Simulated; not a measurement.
C3H7BSi: single-point calculation

C3H7BSi, computed with UKS PBE0-DH/def2-mTZVP.

The geometry comes from this level: PBE0-D4/def2-TZVP. Figures and captions count atoms from 1; the log counts them from 0 in places.

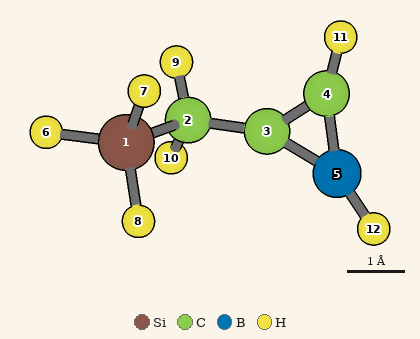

Figure 1. The structure as given in the input (ball-and-stick view, seen on its broad side; atoms are numbered from 1 in the order of the input).

### Input file
```yaml
crystal:
  periodic: [false, false, false]
  atoms:
    - {symbol: Si, position_ang: [-1.046379, 0.666829, 1.308160]}
    - {symbol: C, position_ang: [0.228103, 0.971425, -0.054809]}
    - {symbol: C, position_ang: [0.512102, -0.287233, -0.748125]}
    - {symbol: C, position_ang: [1.354171, -1.344511, -0.700178]}
    - {symbol: B, position_ang: [0.305785, -1.379850, -1.716446]}
    - {symbol: H, position_ang: [-1.347459, 1.953900, 1.988783]}
    - {symbol: H, position_ang: [-0.500709, -0.295727, 2.299280]}
    - {symbol: H, position_ang: [-2.294603, 0.114203, 0.724586]}
    - {symbol: H, position_ang: [1.120108, 1.397812, 0.415869]}
    - {symbol: H, position_ang: [-0.203374, 1.713960, -0.732114]}
    - {symbol: H, position_ang: [2.211409, -1.677510, -0.129860]}
    - {symbol: H, position_ang: [-0.262154, -1.888398, -2.621145]}
basis:
  gaussian: {orbitals: def2-mTZVP}
magnetization: {spin_polarized: true, initial_magnetization: 0}
hamiltonian: {xc: {name: PBE0-DH}}
output: {forces: true}
```

Run on 4 threads of Arm Neoverse V2, 23 GiB of memory available, shared host.

Command:
```bash
dft run in.yaml --threads 4 --pin off --events-out ev --progress --plain --max-ram 10444MiB
```

### Output
```
Functional definition: PBE0-DH
  name "PBE0-DH"
  cite "Brémond & Adamo, J. Chem. Phys. 135, 024106 (2011) doi:10.1063/1.3604569"
  cite "Perdew, Burke & Ernzerhof, Phys. Rev. Lett. 77, 3865 (1996) doi:10.1103/PhysRevLett.77.3865"
  parameter a = 1/2
  parameter c = 1/8
  exchange = (1 - a)*pbe_x + a*exact_x
  correlation = (1 - c)*pbe_c + c*(mp2_os + mp2_ss)
1135 factors; integrals over basis functions are off by at most 1.2e-3 eV
mean field evaluation 1: about -11761.4383 eV, gradient 3.2e1 eV
mean field evaluation 2: about -11761.5601 eV, gradient 3.2e1 eV
mean field evaluation 4: about -11766.6458 eV, gradient 3.7e0 eV
mean field evaluation 8: about -11766.7162 eV, gradient 4.2e-1 eV
mean field evaluation 16: about -11766.7171 eV, gradient 7.0e-5 eV
mean field -11766.71712083 eV, -432.4188784232 hartree, gradient 3.5e-6 eV, S^2 0.000000; 0 other end points of the search recorded, 0 dependent functions left out
9 core orbitals not correlated: weight in the atoms' cores, before any rotation towards them, 1.000 or more for the frozen orbitals, at most 0.000 for the correlated occupied ones
reference -11766.71714584 eV, -432.4188793421 hartree; 13, 13 occupied and 97, 97 virtual orbitals, 1135 factors
second order -18.73297912 eV of doubles, -0.00000000 eV of singles
the calculation of the forces begins
Total energy: -11769.05876823 eV, -432.5049323777 hartree
Atom 0 at    -1.046379     0.666829     1.308160 Å, force    -0.036963    -0.024685     0.035426 eV/Å
Atom 1 at     0.228103     0.971425    -0.054809 Å, force    -0.025859     0.102009     0.042447 eV/Å
Atom 2 at     0.512102    -0.287233    -0.748125 Å, force     0.097266    -0.129653    -0.036857 eV/Å
Atom 3 at     1.354171    -1.344511    -0.700178 Å, force    -0.080821     0.072902    -0.019629 eV/Å
Atom 4 at     0.305785    -1.379850    -1.716446 Å, force     0.031371     0.035885     0.045572 eV/Å
Atom 5 at    -1.347459     1.953900     1.988783 Å, force     0.007113    -0.068620    -0.026759 eV/Å
Atom 6 at    -0.500709    -0.295727     2.299280 Å, force    -0.034284     0.051687    -0.042573 eV/Å
Atom 7 at    -2.294603     0.114203     0.724586 Å, force     0.055944     0.031043     0.038166 eV/Å
Atom 8 at     1.120108     1.397812     0.415869 Å, force    -0.085263    -0.056709    -0.112123 eV/Å
Atom 9 at    -0.203374     1.713960    -0.732114 Å, force     0.104542    -0.101774     0.050798 eV/Å
Atom 10 at     2.211409    -1.677510    -0.129860 Å, force    -0.084587     0.040743    -0.058819 eV/Å
Atom 11 at    -0.262154    -1.888398    -2.621145 Å, force     0.051541     0.047171     0.084352 eV/Å
Dipole moment:     0.107267     0.238238     0.187562 e Å
```

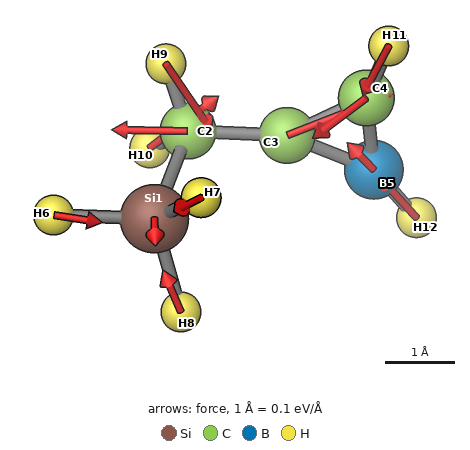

Figure 2. Forces on the atoms as red arrows (ball-and-stick view, seen at a tilt; atoms are numbered from 1 in the order of the input). The largest act on C3 (0.17 eV/Å); H9, H10 (0.15 eV/Å); C2 (0.11 eV/Å); H11 (0.11 eV/Å), among others. The geometry is not a stationary point of this energy.

### Key numbers

| quantity | value |
| --- | --- |
| outcome | converged |
| total energy | −11769.0588 eV |
| mean-field energy | −11766.7171 eV |
| SCF solution under orbital rotations | stable |
| largest force (length of the vector) | 0.166 eV/Å |
| dipole moment | 1.54 D |
| wall time | 7.5 s (CPU time 28 s) |
| peak memory | 0.53 GiB |
